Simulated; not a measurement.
# Field-gradient calculation, with input and output: MnO

System: MnO (R-3m, 4 atoms in the cell).
Method: DFT r2SCAN, scalar-relativistic, plane waves, PAW, spin-polarised.

The structure derives from an entry of the Crystallography Open Database. Figures and captions count atoms from 1; the log counts them from 0 in places.

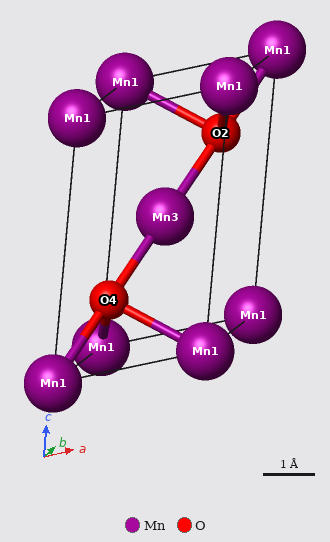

Fig. 1: The input geometry (ball-and-stick view of the reduced cell, seen slightly off an axis; atoms are numbered from 1 in the order of the input).

### Key numbers

```json
{"quantity": "outcome", "value": "converged"}
{"quantity": "space group (tolerance 0.01 Å)", "value": "R-3m (166)"}
{"quantity": "electrons treated", "value": "42"}
{"quantity": "free energy", "value": "−8947.4611 eV"}
{"quantity": "Fermi energy", "value": "13.505 eV"}
{"quantity": "gap on the k-point mesh", "value": "1.70 eV"}
{"quantity": "net moment of the cell", "value": "0.00 μB"}
{"quantity": "integrated absolute moment", "value": "9.27 μB"}
{"quantity": "pressure", "value": "0.00 GPa"}
{"quantity": "field gradient V_zz (10²¹ V/m²)", "value": "Mn 0.49, O −0.46, Mn 0.49, O −0.46"}
{"quantity": "largest force (length of the vector)", "value": "under 0.001 eV/Å"}
{"quantity": "hardware", "value": "2 threads of Arm Neoverse V2, 24 GiB of memory available, shared host"}
{"quantity": "wall time", "value": "30 s (CPU time 57 s)"}
{"quantity": "peak memory", "value": "1 GiB"}
```

### Notes

Warnings of the run: the state was not tested for a lower one. Semilocal DFT without U tends to delocalise the d electrons of such compounds and to underestimate the gap.

### Input
```yaml
crystal:
  lattice:
    - [0.0, 2.2284686874, 2.2284686874]
    - [2.2284686874, 0.0, 2.2284686874]
    - [4.3692781169, 2.1408094295, -2.1408094295]
  atoms:
    - { symbol: Mn, position: [0.0, 0.0, 0.0], spin: 4.59 }
    - { symbol: O, position: [0.75, 0.5, 0.25] }
    - { symbol: Mn, position: [0.5, 0.0, 0.5], spin: -4.59 }
    - { symbol: O, position: [1.25, 0.5, 0.75] }
basis:
  ecutwfc: 500
  ecutrho_ratio: 4
kpoints:
  mp_grid: { grid: [14, 14, 14] }
hamiltonian:
  xc: r2scan
scf:
  occupations: { method: gaussian, width: 0.05 }
output:
  forces: true
  stress: true
  eigenvalues: true
  populations: true
  efg:
    contact_densities: true
    quadrupole_moments_barn: { Mn: 0.33, O: -0.02558 }
magnetization:
  spin_polarized: true
checkpoint:
  read: start.run
  write: ck
  compress: false
  write_wavefunctions: false
  write_every: 100000
```

Run as:
```bash
dft run input.yaml --threads 2 --pin off --max-ram 5120MiB --backend cpu --events-out ev --progress --plain --runs-dir out
```

### The program's output
```
Engine: dft, aarch64-unknown-linux-gnu
Pseudopotentials: kind: paw
Pseudopotential: Mn, paw, valence charge 15, recommended cutoff 500 eV (meta_gga), Mn.paw
Pseudopotential: O, paw, valence charge 6, recommended cutoff 500 eV (meta_gga), O.paw
Functional definition: r2SCAN
  parameter k0 = 0.174
  parameter k1 = 0.065
  parameter a1 = 4.9479
  exchange = r2scan_x(k0 = k0, k1 = k1, a1 = a1)
  correlation = r2scan_c
Crystal: 4 atoms, lattice volume = 42.961 Å³
Basis set: ecut = 500 eV, 1093 PW (Γ), exchange–correlation on 96×96×160 points (64 copies of the dense FFT grid, shifted against one another)
Bands: 31, of which v1, the nominal top of the filled ones, is band 21 counted from 1 (20 counted from 0)
Symmetry: 12 space group operations
Space group: R-3m (ITA 166), of the structure as read, at distance tolerance 3.5e-5 Å
Magnetic group: BNS 166.102 (UNI 1332), of the structure as read, at distance tolerance 3.5e-5 Å
k-points: 288 of 2744
Non-local potential: Mn, projectors of the file, l = 0: 3, l = 1: 2, l = 2: 3, l = 3: 1
Non-local potential: O, projectors of the file, l = 0: 2, l = 1: 2, l = 2: 1
PAW form: soft (Blöchl's): semilocal exchange-correlation on the pseudo side does not see the compensation charge
PAW frozen core: Mn, regenerated for the run's functional (the file was generated under x = pbe(κ = 0.804, μ = 0.2195149727645171), c = pbe(β = 0.06672455060314922))
PAW frozen core: O, regenerated for the run's functional (the file was generated under x = pbe(κ = 0.804, μ = 0.2195149727645171), c = pbe(β = 0.06672455060314922))
PAW one-centre angular grid: Mn, 590 points (default); XC on 160 Gauss nodes
PAW one-centre angular grid: O, 302 points (default); XC on 160 Gauss nodes
Initial density: read from a saved state, or passed on in memory by an earlier SCF of this step, an earlier step, the calling program or the single point that the run made first
Stability of the state it starts from, as read at its close in the collinear treatment: not read, because the mixer in use, unlike msr1, does not test its closes by its own steps (another_mixer); its run was given moments
Starting moments: Σ|m| = 9.18 μB on 2 of 4 sites; this step starts from the density that it was given
Initial wavefunctions: pseudopotential atomic-orbital guess
Functional: x = r2scan, c = r2scan; τ floored in thin density (d = 2e-4 eV/Å³)
the translation (0.5, 0, 0.5) carries every atom to within crystal.symmetry.tolerance of an atom of its element with the starting moment reversed, but both spin channels are solved: the run starts from a saved state that isn't shown to keep it, or this solve from the single point that its walk made first
iter 1 solved again at ethr=1.29e-9 eV; its pass at ethr=3.10e-3 eV (dr2=5.43e-7 eV) is discarded
SCF iter   1: F=—  HF=-8947.461129 eV  |F-HF|=—  |Δ(HF+E_count)|=         —  Δρ=1.38e-7 (↑1.36e-7 ↓1.38e-7)  dr2=7.30e-12  dr2_τ=3.13e-13  dr2_m=5.14e-12  M=0.000 μB ∫|m|=9.268 μB  β_m=0.30  ethr=1.29e-9  ⟨swp⟩=4.0  Hψ=122588  notcnv=0
preconditioner: auto → none  [insulator: Δε(μ)=1.700 eV  Ē_g=12.715 eV  σ=0.050 eV  W_gap=1.00  n_scr=16 (ndim 8)  ℏωp=28.9 eV  f_vac=0.000  D(μ)=0.00/eV (n_scr^D=0)  ε∞_Penn≈6.2]
SCF iter   2: F=-8947.461129 eV  HF=-8947.461129 eV  |F-HF|=1.82e-12  |Δ(HF+E_count)|=   7.75e-8  Δρ=1.13e-7 (↑1.13e-7 ↓1.13e-7)  dr2=5.31e-12  dr2_τ=4.15e-13  dr2_m=2.98e-12  M=0.000 μB ∫|m|=9.268 μB  ethr=1.00e-12  ⟨swp⟩=4.5  Hψ=50632  notcnv=0
SCF 1 converged in 2 iterations: F = -8947.461129 eV  dr2 = 5.31e-12
  greatest PAW one-centre occupation: 1.006 electrons in one spin orbital (limit 2), on the Mn atom at site 0 (counted from 0), in its partial waves of l = 1
this state was not tested for a lower state beside it, because the mixer in use, unlike msr1, does not test its closes by its own steps (another_mixer; see scf.mixing.algorithm and scf.lower_state_search)
SCF converged after 2 iterations
Magnetization: 0.0000 μB (21.0000 up, 21.0000 down)
Absolute magnetization: 9.2690 μB (∫|ρ↑−ρ↓|, with the PAW one-centre terms)
Spin contamination: 4.8389 ħ² per cell (⟨S²⟩ above its minimum at these occupations)
Per-site moments (μB) at R_I (Å): [(4.173197560359173, 0.9102932492731574), (5.60967637265449e-10, 0.9102932492731575), (-4.1731975604497595, 0.9102932492731575), (5.609677562493838e-10, 0.9102932492731574)]
Free energy (F): -8947.461129 eV
Harris-Foulkes:  -8947.461129 eV  (|F-HF|=1.82e-12)
Internal energy: -8947.461129 eV  (E = F + TS)
E sigma→0 (E₀):  -8947.461129 eV
Fermi energy:    13.504599 eV
--- Per-component energies (eV) ---
  E_band       = -525.306188
  E_kinetic    = 952.235275
  E_local      = -4423.075176  (includes V_loc(G=0)·N_el)
  E_nonlocal   = 610.725435
  E_hartree    = 1779.682812
  E_xc         = -361.196710
  E_vxc        = -526.221920  (∫ρ·V_xc dr)
  E_paw        = -2960.059480  (= ΣΔE_a)
  E_vpaw       = -733.284642  (= ΣTr[D̂ρ^β])
  E_aug_tail   = 0.002019  (compensation charges beyond the density's cutoff)
  E_vtau       = 34.947210  (kinetic-family band-sum trace: ∫τ·v_τ [+ j·A + Jᵃ·Aᵃ] dr)
  E_ewald      = -4545.145336
  E_core_change = -0.629968  (= ΣΔE_core)
  E_smearing   = -0.000000  (= −TS)
  E_closure    = -0.000000  (closes the sum)
  Σ components = -8947.461129   (vs F -8947.461129, Δ=0.00e0)
--- Forces (eV/Å), atoms counted from 1 ---
  atom   1  Mn     0.00000000     0.00000000    -0.00000000
  atom   2  O      0.00000002     0.00000002    -0.00000002
  atom   3  Mn     0.00000000     0.00000000     0.00000000
  atom   4  O     -0.00000002    -0.00000002     0.00000002
  max |Σ_I F_I| component: 0.00e0 eV/Å
--- Stress (GPa, compression-positive) ---
       -0.001625       0.022753      -0.022753
        0.022753      -0.001625      -0.022753
       -0.022753      -0.022753      -0.001625
  P = ⅓ Tr σ = -0.0016 GPa (-0.016 kbar)
--- PAW observables at the nuclei: V_zz in 10²¹ V/m², potentials from the cell's mean, atoms counted from 1 ---
  atom   1  Mn V_zz =    +0.492461   η = 0.0000   by run symmetry: allowed   C_q = +3.9295 MHz
            electrostatic potential = -3032.523809 V   contact ρ = 87686.596974 e/Å³   contact ρ_s (e/Å³): all electrons -4.269198, valence +5.890206
  atom   2  O  V_zz =    -0.464139   η = 0.0000   by run symmetry: allowed   C_q = +0.2871 MHz
            electrostatic potential = -626.859804 V   contact ρ = 2152.464536 e/Å³   contact ρ_s (e/Å³): all electrons +0.000000, valence +0.000000
  atom   3  Mn V_zz =    +0.492461   η = 0.0000   by run symmetry: allowed   C_q = +3.9295 MHz
            electrostatic potential = -3032.523809 V   contact ρ = 87686.596973 e/Å³   contact ρ_s (e/Å³): all electrons +4.269198, valence -5.890206
  atom   4  O  V_zz =    -0.464139   η = 0.0000   by run symmetry: allowed   C_q = +0.2871 MHz
            electrostatic potential = -626.859804 V   contact ρ = 2152.464536 e/Å³   contact ρ_s (e/Å³): all electrons +0.000000, valence +0.000000
--- Band table (eV; the first three rows and the last of 576) ---
  k-point 0 ↑: bands = ["-71.4884", "-65.1519", "-39.0230", "-38.9681", "-38.9681", "-32.7225", "-32.6657", "-32.6657", "-7.6393", "-6.5878", "5.5209", "7.5591", "7.5591", "9.8328", "9.8328", "10.0127", "10.3953", "10.3953", "10.7356", "12.0216", "12.0216", "14.3539", "16.0998", "16.0998", "16.1343", "17.5587", "17.5587", "18.0981", "23.6715", "26.6584", "26.6584"]
  k-point 1 ↑: bands = ["-71.4884", "-65.1519", "-39.0230", "-38.9681", "-38.9681", "-32.7225", "-32.6657", "-32.6657", "-7.6275", "-6.6027", "5.5610", "7.5728", "7.5728", "9.7883", "9.7883", "9.8974", "10.3984", "10.3984", "10.7552", "12.0592", "12.0592", "14.4468", "16.0950", "16.0950", "16.1034", "17.5453", "17.5453", "18.1123", "23.6899", "26.7170", "26.7170"]
  k-point 2 ↑: bands = ["-71.4884", "-65.1519", "-39.0230", "-38.9681", "-38.9681", "-32.7226", "-32.6657", "-32.6657", "-7.5925", "-6.6463", "5.6800", "7.6129", "7.6129", "9.6029", "9.6684", "9.6684", "10.4062", "10.4062", "10.7861", "12.1593", "12.1593", "14.7007", "16.0247", "16.0815", "16.0815", "17.5076", "17.5076", "18.1362", "23.7544", "26.8896", "26.8896"]
  k-point 287 ↓: bands = ["-71.4840", "-65.1462", "-39.0150", "-39.0024", "-38.9957", "-32.7148", "-32.7096", "-32.7048", "-6.6269", "-6.6243", "6.5636", "6.6144", "7.1493", "7.4724", "7.8859", "8.0374", "10.7838", "11.0530", "11.1293", "12.2210", "12.3933", "16.1548", "16.4123", "16.5106", "17.4140", "17.6089", "21.6433", "21.9795", "22.2706", "23.6334", "23.7766"]
--- Löwdin populations: 4 sites ---
  site symbol       q [e]    m [muB]
     0     Mn     13.7793     4.5842
     1      O      7.1065     0.0000
     2     Mn     13.7793    -4.5842
     3      O      7.1065     0.0000
  spilling = 0.005441 (of n_electrons = 42.000000)
```

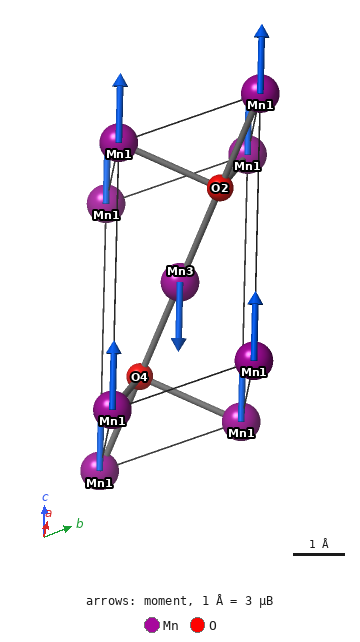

Fig. 2: Magnetic moments of the sites as blue arrows (ball-and-stick view of the reduced cell, seen at an oblique angle; atoms are numbered from 1 in the order of the input); small moments hardly show. The run is collinear, so the axis drawn is arbitrary. Site moments: Mn3 (−4.17 μB); Mn1 (4.17 μB). They are counted near the atoms and needn't add up to the moment of the cell.
